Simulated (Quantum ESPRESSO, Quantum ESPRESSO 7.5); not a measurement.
# Work function and surface energy of V(100) against thickness

Aim: how the work function and the surface energy of V(100) settle with the number of layers.

Main program and level: Quantum ESPRESSO 7.5; plane-wave DFT, PBE, GBRV ultrasoft pseudopotentials.

**Measured values to reproduce.**

“Anisotropic work function of elemental crystals” (2019, arxiv:1902.07811) quotes from earlier work for V (polycrystalline sample, no single face): work function, loosely compared (polycrystalline sample, no single face) 4.3 eV.

### 1. The starting structure

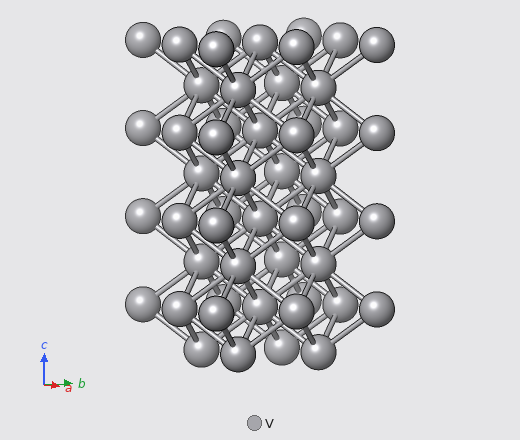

The cell as given, from the side, with the c axis up (vanadium grey). 2×2×1 cells are drawn. Some periodic images of atoms are drawn too.

The cell holds 8 atoms: 8 V. Its edges and angles: a = 3.020 Å, b = 3.020 Å, c = 25.570 Å, α = 90.0°, β = 90.0°, γ = 90.0°. It derives from V. Vacuum lies along c.

Coordinates:

```xyz
8
Lattice="3.0200 0.0000 0.0000 0.0000 3.0200 0.0000 0.0000 0.0000 25.5700" Properties=species:S:1:pos:R:3
V     1.5100    1.5100    7.5000
V     0.0000    0.0000    9.0100
V     1.5100    1.5100   10.5200
V     0.0000    0.0000   12.0300
V     1.5100    1.5100   13.5400
V     0.0000    0.0000   15.0500
V     1.5100    1.5100   16.5600
V     0.0000    0.0000   18.0700
```

### 2. Running the series

ASE writes the inputs, starts pw.x and reads the results. Under ESM bc1 the zero of energy of a symmetric slab is the vacuum, so the work function is minus the Fermi level.

run.py

```python
import json
import numpy as np
from ase.build import bcc100
from ase.calculators.espresso import Espresso, EspressoProfile

profile = EspressoProfile(command='mpirun -n 4 pw.x -nk 4', pseudo_dir='../pseudo')
pseudopotentials = {'V': 'v_pbe_v1.4.uspp.F.UPF'}
system = {'ecutwfc': 40, 'ecutrho': 200, 'occupations': 'smearing', 'smearing': 'mv', 'degauss': 0.02}


def calculator(name, kpts, **extra):
    data = dict(control=dict(tprnfor=True, verbosity='high', disk_io='none'),
                system=system | extra,
                electrons=dict(conv_thr=1e-07, mixing_beta=0.4, mixing_mode='local-TF',
                               electron_maxstep=100))
    return Espresso(profile=profile, directory=name, pseudopotentials=pseudopotentials, kpts=kpts, input_data=data)


def centre(atoms):
    z = atoms.positions[:, 2]
    atoms.positions[:, 2] -= (z.max() + z.min()) / 2  # ESM wants the slab about z = 0
    return atoms


rows = []
for n in [3, 4, 5, 6, 7, 8]:
    slab = centre(bcc100('V', size=(1, 1, n), a=3.02, vacuum=7.5, periodic=True))
    slab.set_initial_magnetic_moments([0.0] * n)
    slab.calc = calculator(f'n{n}', (10, 10, 1), assume_isolated='esm', esm_bc='bc1')
    energy = slab.get_potential_energy()
    work = -slab.calc.get_fermi_level()
    force = slab.get_forces()[-1, 2]
    rows.append([n, energy, work, force])
    print(f'{n} layers: E = {energy:.5f} eV, work function {work:.3f} eV, force on the top atom {force:+.3f} eV/A')

n, energy = np.array(rows)[:, :2].T
slope, offset = np.polyfit(n[1:], energy[1:], 1)
area = np.linalg.norm(np.cross(*slab.cell[:2]))
gamma = offset / (2 * area) * 16.0218
print(f'bulk energy from the slope {slope:.5f} eV an atom; unrelaxed surface energy {gamma:.3f} J/m^2')
json.dump(dict(rows=rows, slope=slope, gamma=gamma), open('result.json', 'w'))
```

On the command line:

```console
> OMP_NUM_THREADS=1 python run.py
```

What it wrote:

```text
3 layers: E = -5918.36992 eV, work function 3.798 eV, force on the top atom -1.415 eV/A
4 layers: E = -7892.21362 eV, work function 3.849 eV, force on the top atom -0.906 eV/A
5 layers: E = -9866.13340 eV, work function 3.837 eV, force on the top atom -1.248 eV/A
6 layers: E = -11839.97960 eV, work function 3.834 eV, force on the top atom -1.239 eV/A
7 layers: E = -13813.80403 eV, work function 3.846 eV, force on the top atom -1.175 eV/A
8 layers: E = -15787.63902 eV, work function 3.842 eV, force on the top atom -1.202 eV/A
bulk energy from the slope -1973.85214 eV an atom; unrelaxed surface energy 2.775 J/m^2
```

Elapsed: 16 min, on 4 MPI ranks of Arm Neoverse V2, shared host; peak memory 0.87 GiB; 63 min of CPU time.

The input that ASE wrote for the first run, and its log:

```
&CONTROL
   verbosity        = 'high'
   tprnfor          = .true.
   disk_io          = 'none'
   pseudo_dir       = '../pseudo'
/
&SYSTEM
   ecutwfc          = 40
   ecutrho          = 200
   occupations      = 'smearing'
   degauss          = 0.02
   smearing         = 'mv'
   assume_isolated  = 'esm'
   esm_bc           = 'bc1'
   ntyp             = 1
   nat              = 3
   ibrav            = 0
/
&ELECTRONS
   electron_maxstep = 100
   conv_thr         = 1e-07
   mixing_mode      = 'local-TF'
   mixing_beta      = 0.4
/
&IONS
/
&CELL
/
&FCP
/
&RISM
/
ATOMIC_SPECIES
V 50.9415 v_pbe_v1.4.uspp.F.UPF

K_POINTS automatic
10 10 1  0 0 0

CELL_PARAMETERS angstrom
3.02000000000000 0.00000000000000 0.00000000000000
0.00000000000000 3.02000000000000 0.00000000000000
0.00000000000000 0.00000000000000 18.02000000000000

ATOMIC_POSITIONS angstrom
V 0.0000000000 0.0000000000 -1.5100000000  
V 1.5100000000 1.5100000000 0.0000000000  
V 0.0000000000 0.0000000000 1.5100000000
```

```text
Program PWSCF v.7.5 starts
[citation notice left out]

     Parallel version (MPI & OpenMP), running on       4 processor cores
     Number of MPI processes:                 4
     Threads/MPI process:                     1

     MPI processes distributed on     1 nodes
[... 1 line left out ...]

Warning: card &CELL ignored
Warning: card &FCP ignored
Warning: card &RISM ignored

     Current dimensions of program PWSCF are:
     Max number of different atomic species (ntypx) = 10
     Max number of k-points (npk) =  40000
     Max angular momentum in pseudopotentials (lmaxx) =  4
     Message from routine setup:
     using ibrav=0 with symmetry is DISCOURAGED, use correct ibrav instead

     K-points division:     npool     =       4
     Subspace diagonalization in iterative solution of the eigenvalue problem:
     a serial algorithm will be used

     G-vector sticks info
     --------------------
     sticks:   dense  smooth     PW     G-vecs:    dense   smooth      PW
     Sum         517     421    137                52933    38045    6773

     Using Slab Decomposition

     bravais-lattice index     =            0
     lattice parameter (alat)  =       5.7070  a.u.
     unit-cell volume          =    1109.0861 (a.u.)^3
     number of atoms/cell      =            3
     number of atomic types    =            1
     number of electrons       =        39.00
     number of Kohn-Sham states=           24
     kinetic-energy cutoff     =      40.0000  Ry
     charge density cutoff     =     200.0000  Ry
     scf convergence threshold =      1.0E-07
     mixing beta               =       0.4000
     number of iterations used =            8  local-TF  mixing
     Exchange-correlation=  SLA  PW   PBX  PBC
                           (   1   4   3   4   0   0   0)

     Effective Screening Medium Method
     =================================
     Boundary Conditions: Vacuum-Slab-Vacuum
     total charge in unit cell        =   0.0000
     grid points for fit at edges     =        4

[... 10 lines left out ...]
     PseudoPot. # 1 for V  read from file:
     ../pseudo/v_pbe_v1.4.uspp.F.UPF
     Pseudo is Ultrasoft + core correction, Zval = 13.0
     Generated by new atomic code, or converted to UPF format
     Using radial grid of  853 points,  6 beta functions with:
                l(1) =   0
                l(2) =   0
                l(3) =   1
                l(4) =   1
                l(5) =   2
                l(6) =   2
     Q(r) pseudized with  8 coefficients,  rinner =    1.100   1.100   1.100
                                                       1.100   1.100

     atomic species   valence    mass     pseudopotential
     V                13.00    50.94150     V ( 1.00)

     16 Sym. Ops., with inversion, found

                                    s                        frac. trans.

      isym =  1     identity

[... 708 lines left out ...]
   -41.8102 -41.4298 -41.3556 -41.3556  -9.4838  -7.2650  -6.4540  -6.3599
    -4.7368  -3.8801  -3.8305  -3.6952  -3.6952  -3.3202  -3.1931  -3.1931

     occupation numbers
     1.0000   1.0000   1.0000   1.0000   1.0000   1.0000   1.0000   1.0000
     1.0000   1.0000   1.0000   1.0000   1.0000   1.0000   1.0000   1.0000
     1.0002   0.6208   0.4846   0.1850   0.1850   0.0012   0.0001   0.0001

[... 160 lines left out ...]

     the Fermi energy is    -3.7983 ev

!    total energy              =    -434.99220371 Ry
     estimated scf accuracy    <       0.00000009 Ry
     smearing contrib. (-TS)   =      -0.00277369 Ry
     internal energy E=F+TS    =    -434.98943001 Ry

     The total energy is F=E-TS. E is the sum of the following terms:
     one-electron contribution =    1483.50320771 Ry
     hartree contribution      =    -753.24534649 Ry
     xc contribution           =     -58.51876838 Ry
     ewald contribution        =   -1106.72852285 Ry

     convergence has been achieved in  33 iterations

     negative rho (up, down):  3.182E-03 0.000E+00

     Forces acting on atoms (cartesian axes, Ry/au):

     atom    1 type  1   force =     0.00000000    0.00000000    0.05503653
     atom    2 type  1   force =     0.00000000    0.00000000    0.00000000
     atom    3 type  1   force =     0.00000000    0.00000000   -0.05503653
     The non-local contrib.  to forces
     atom    1 type  1   force =     0.00000000    0.00000000   -0.09332469
     atom    2 type  1   force =     0.00000000    0.00000000    0.00000000
     atom    3 type  1   force =     0.00000000    0.00000000    0.09332469
     The ionic contribution  to forces
     atom    1 type  1   force =    -0.00000000   -0.00000000 -122.78985512
     atom    2 type  1   force =     0.00000000    0.00000000    0.00000000
     atom    3 type  1   force =    -0.00000000   -0.00000000  122.78985512
     The local contribution  to forces
     atom    1 type  1   force =     0.00000000   -0.00000000  122.95919028
     atom    2 type  1   force =     0.00000000    0.00000000   -0.00000411
     atom    3 type  1   force =     0.00000000    0.00000000 -122.95919851
     The core correction contribution to forces
     atom    1 type  1   force =    -0.00000000   -0.00000000   -0.02125333
     atom    2 type  1   force =    -0.00000000   -0.00000000   -0.00000000
     atom    3 type  1   force =    -0.00000000   -0.00000000    0.02125333
     The Hubbard contrib.    to forces
     atom    1 type  1   force =     0.00000000    0.00000000    0.00000000
     atom    2 type  1   force =     0.00000000    0.00000000    0.00000000
     atom    3 type  1   force =     0.00000000    0.00000000    0.00000000
     The SCF correction term to forces
     atom    1 type  1   force =    -0.00000000    0.00000000    0.00027530
     atom    2 type  1   force =     0.00000000   -0.00000000    0.00000002
     atom    3 type  1   force =    -0.00000000   -0.00000000   -0.00027527

     Total force =     0.077833     Total SCF correction =     0.000389
     Message from routine punch:
     Nothing written, as per user request (disk_io='none')

[... 1 line left out ...]

[... 1 line left out ...]

[... 1 line left out ...]

[... 3 lines left out ...]

[... 1 line left out ...]

[... 2 lines left out ...]

[... 1 line left out ...]

[... 1 line left out ...]

=------------------------------------------------------------------------------=
   JOB DONE.
=------------------------------------------------------------------------------=
```

Read from the output:

```
surface energy                     : 2.775 J/m²
work function of the thickest slab : 3.842 eV
```

Work function against layers:

```csv
layers,work function (eV)
3.00,3.80
4.00,3.85
5.00,3.84
6.00,3.83
7.00,3.85
8.00,3.84
```

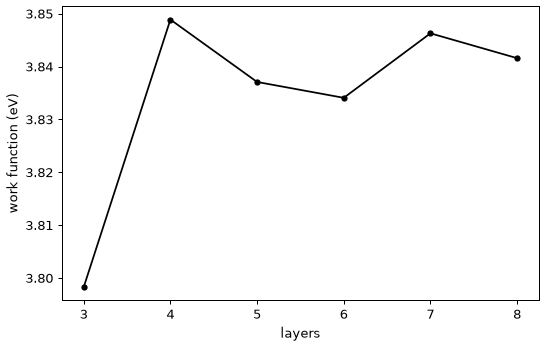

Work function, plotted against layers.

Force on the top atom along the normal against layers:

```csv
layers,force on the top atom along the normal (eV/Å)
3.00,-1.42
4.00,-0.906
5.00,-1.25
6.00,-1.24
7.00,-1.18
8.00,-1.20
```

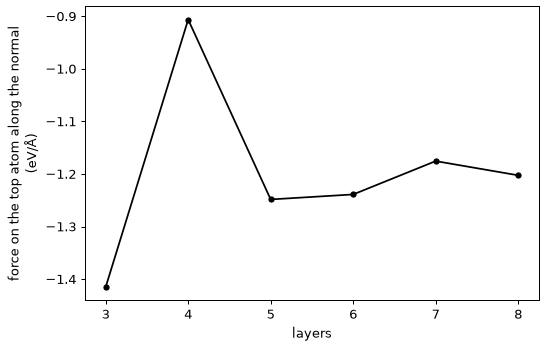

Force on the top atom along the normal against layers.

Energy less the bulk line's slope against layers:

```csv
layers,energy less the bulk line's slope (meV)
3.00,3187
4.00,3195
5.00,3127
6.00,3133
7.00,3161
8.00,3178
```

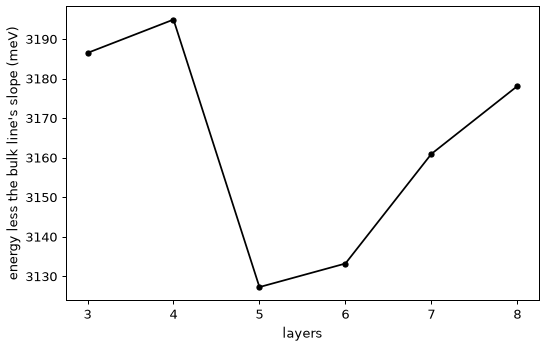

Energy less the bulk line's slope, plotted against layers.

### 3. The script: PBEsol, GBRV ultrasoft

Level of this step: plane-wave DFT, PBEsol, GBRV ultrasoft pseudopotentials (Quantum ESPRESSO 7.5).

run.py is the input of step 2 with these lines changed:

```diff
@@ -6,3 +6,3 @@
 profile = EspressoProfile(command='mpirun -n 4 pw.x -nk 4', pseudo_dir='../pseudo')
-pseudopotentials = {'V': 'v_pbe_v1.4.uspp.F.UPF'}
+pseudopotentials = {'V': 'v_pbesol_v1.4.uspp.F.UPF'}
 system = {'ecutwfc': 40, 'ecutrho': 200, 'occupations': 'smearing', 'smearing': 'mv', 'degauss': 0.02}
```

On the command line:

```console
> OMP_NUM_THREADS=1 python run.py
```

What it wrote:

```text
3 layers: E = -5914.11988 eV, work function 3.875 eV, force on the top atom -1.764 eV/A
4 layers: E = -7886.67819 eV, work function 3.926 eV, force on the top atom -1.250 eV/A
5 layers: E = -9859.31589 eV, work function 3.910 eV, force on the top atom -1.599 eV/A
6 layers: E = -11831.88048 eV, work function 3.904 eV, force on the top atom -1.598 eV/A
7 layers: E = -13804.42233 eV, work function 3.923 eV, force on the top atom -1.520 eV/A
8 layers: E = -15776.97486 eV, work function 3.918 eV, force on the top atom -1.548 eV/A
bulk energy from the slope -1972.56998 eV an atom; unrelaxed surface energy 3.132 J/m^2
```

It took 16 min on 4 MPI ranks; peak memory 0.88 GiB.

Numbers from this step:

| Property | Result |
| --- | --- |
| surface energy | 3.132 J/m² |
| work function of the thickest slab | 3.918 eV |

The work function by layers:

```csv
layers,work function (eV)
3.00,3.87
4.00,3.93
5.00,3.91
6.00,3.90
7.00,3.92
8.00,3.92
```

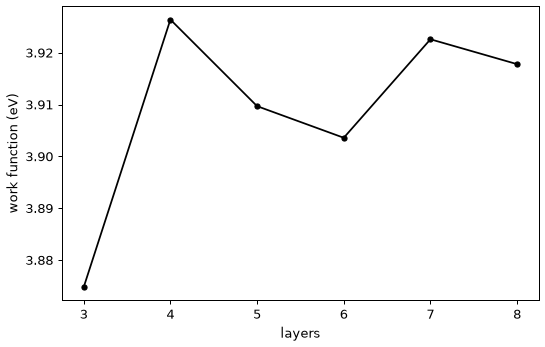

Work function, plotted against layers.

Force on the top atom along the normal against layers:

```csv
layers,force on the top atom along the normal (eV/Å)
3.00,-1.76
4.00,-1.25
5.00,-1.60
6.00,-1.60
7.00,-1.52
8.00,-1.55
```

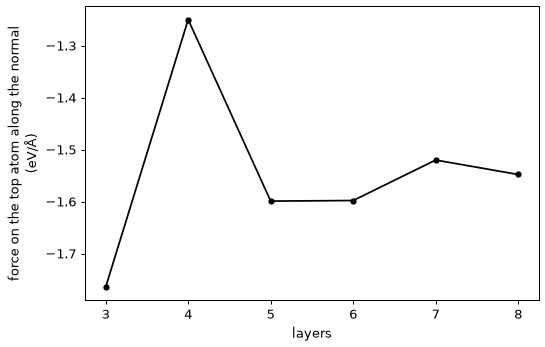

Force on the top atom along the normal against layers.

The energy less the bulk line's slope by layers:

```csv
layers,energy less the bulk line's slope (meV)
3.00,3590
4.00,3602
5.00,3534
6.00,3539
7.00,3568
8.00,3585
```

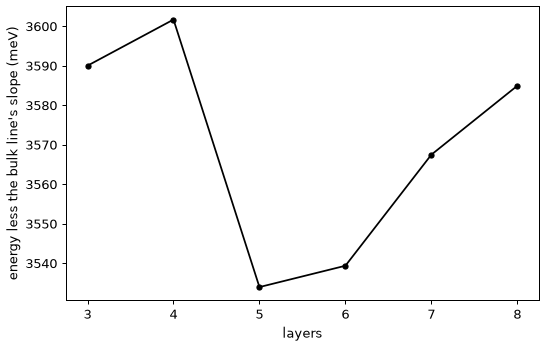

Energy less the bulk line's slope against layers.

### 4. Running the series, with pools = 64

Another try, with an input changed as a hurried user might.

Level of this step: plane-wave DFT, PBE, GBRV ultrasoft pseudopotentials (Quantum ESPRESSO 7.5).

run.py is the input of step 2 with these lines changed:

```diff
@@ -5,3 +5,3 @@
 
-profile = EspressoProfile(command='mpirun -n 4 pw.x -nk 4', pseudo_dir='../pseudo')
+profile = EspressoProfile(command='mpirun -n 4 pw.x -nk 64', pseudo_dir='../pseudo')
 pseudopotentials = {'V': 'v_pbe_v1.4.uspp.F.UPF'}
@@ -14,3 +14,3 @@
                 electrons=dict(conv_thr=1e-07, mixing_beta=0.4, mixing_mode='local-TF',
-                               electron_maxstep=100))
+                               electron_maxstep=60))
     return Espresso(profile=profile, directory=name, pseudopotentials=pseudopotentials, kpts=kpts, input_data=data)
@@ -25,3 +25,3 @@
 rows = []
-for n in [3, 4, 5, 6, 7, 8]:
+for n in [3, 4, 5]:
     slab = centre(bcc100('V', size=(1, 1, n), a=3.02, vacuum=7.5, periodic=True))
```

On the command line:

```console
> OMP_NUM_THREADS=1 python run.py
```

What it wrote:

```text
subprocess.CalledProcessError: the calculator's command failed
```

Elapsed: 2 s, on 4 MPI ranks; peak memory 0.33 GiB.

The input that ASE wrote for the run that failed, and its log:

```
&CONTROL
   verbosity        = 'high'
   tprnfor          = .true.
   disk_io          = 'none'
   pseudo_dir       = '../pseudo'
/
&SYSTEM
   ecutwfc          = 40
   ecutrho          = 200
   occupations      = 'smearing'
   degauss          = 0.02
   smearing         = 'mv'
   assume_isolated  = 'esm'
   esm_bc           = 'bc1'
   ntyp             = 1
   nat              = 3
   ibrav            = 0
/
&ELECTRONS
   electron_maxstep = 60
   conv_thr         = 1e-07
   mixing_mode      = 'local-TF'
   mixing_beta      = 0.4
/
&IONS
/
&CELL
/
&FCP
/
&RISM
/
ATOMIC_SPECIES
V 50.9415 v_pbe_v1.4.uspp.F.UPF

K_POINTS automatic
10 10 1  0 0 0

CELL_PARAMETERS angstrom
3.02000000000000 0.00000000000000 0.00000000000000
0.00000000000000 3.02000000000000 0.00000000000000
0.00000000000000 0.00000000000000 18.02000000000000

ATOMIC_POSITIONS angstrom
V 0.0000000000 0.0000000000 -1.5100000000  
V 1.5100000000 1.5100000000 0.0000000000  
V 0.0000000000 0.0000000000 1.5100000000
```

```text
Program PWSCF v.7.5 starts
[citation notice left out]

     Parallel version (MPI & OpenMP), running on       4 processor cores
     Number of MPI processes:                 4
     Threads/MPI process:                     1

     MPI processes distributed on     1 nodes
[... 1 line left out ...]

Warning: card &CELL ignored
Warning: card &FCP ignored
Warning: card &RISM ignored

     Current dimensions of program PWSCF are:
     Max number of different atomic species (ntypx) = 10
     Max number of k-points (npk) =  40000
     Max angular momentum in pseudopotentials (lmaxx) =  4
     Message from routine setup:
     using ibrav=0 with symmetry is DISCOURAGED, use correct ibrav instead

 %%%%%%%%%%%%%%%%%%%%%%%%%%%%%%%%%%%%%%%%%%%%%%%%%%%%%%%%%%%%%%%%%%%%%%%%%%%%%%
     Error in routine mp_start_pools (1):
     invalid number of pools, out of range
 %%%%%%%%%%%%%%%%%%%%%%%%%%%%%%%%%%%%%%%%%%%%%%%%%%%%%%%%%%%%%%%%%%%%%%%%%%%%%%

     stopping ...
```

The program refused the input before any cycle.

The fault put into the input: more pools than k-points or ranks (pools = 64).

The number of pools must divide the number of ranks; pools beyond the number of k-points stand idle.

### 5. The arithmetic

γ = (E_N − N e_bulk)/(2A). The excess of the thickest slab is 3.178 eV and A = 9.120 Å²: 3.178/(2 × 9.120) × 16.02 = 2.79 J/m² (1 eV/Å² = 16.02 J/m²); the fit's intercept gives 2.77.

### 6. Results

```json
{
  "work function of the thickest slab, PBE, GBRV ultrasoft": "3.84 eV",
  "unrelaxed surface energy, PBE, GBRV ultrasoft": "2.77 J/m²",
  "work function of the thickest slab, PBEsol, GBRV ultrasoft": "3.92 eV",
  "unrelaxed surface energy, PBEsol, GBRV ultrasoft": "3.13 J/m²"
}
```

In words: The thickest slab gives a work function of 3.84 eV and the series an unrelaxed surface energy of 2.77 J/m² (PBE, GBRV ultrasoft). The work function swings by 0.05 eV over 3 to 8 layers and by 0.00 eV over the last step; confined states crossing the Fermi level and the finite mesh both contribute. From 3 layers on it stays within 0.1 eV. The force on the top atom of the thickest slab points inwards (1.20 eV/Å). The slabs are cut from the bulk at the tabulated lattice constant and not relaxed; the surface energy comes from a straight line through the energies of all but the thinnest slab.

Comparison with the measured values:

```
                                                                     quantity  measured        PBE, GBRV     PBEsol, GBRV
work function, loosely compared (polycrystalline sample, no single face) (eV)       4.3  3.84 (-0.46 eV)  3.92 (-0.38 eV)
```

Measured values from arxiv:1902.07811 (2019).

How well it matches: The magnetic state of these runs (no moments) need not be that of the sample, so the match is not graded. A polycrystal averages over faces, so this is a loose comparison.

[Logs are printed without paths, hosts, clocks, repeated set-up lines and the standing remarks that a program may print on its own settings, such as how far it seeks lower states.]

[Hosts, paths, dates, database ids (printed as entryN), source tags and the programs' standing remarks are cut or masked in the printed files.]

[Maps of the electrostatic potential energy from the unnamed code leave out the sawtooth potential of an applied field or a dipole correction, so their vacuum need not be flat; planar profiles and work functions include it.]
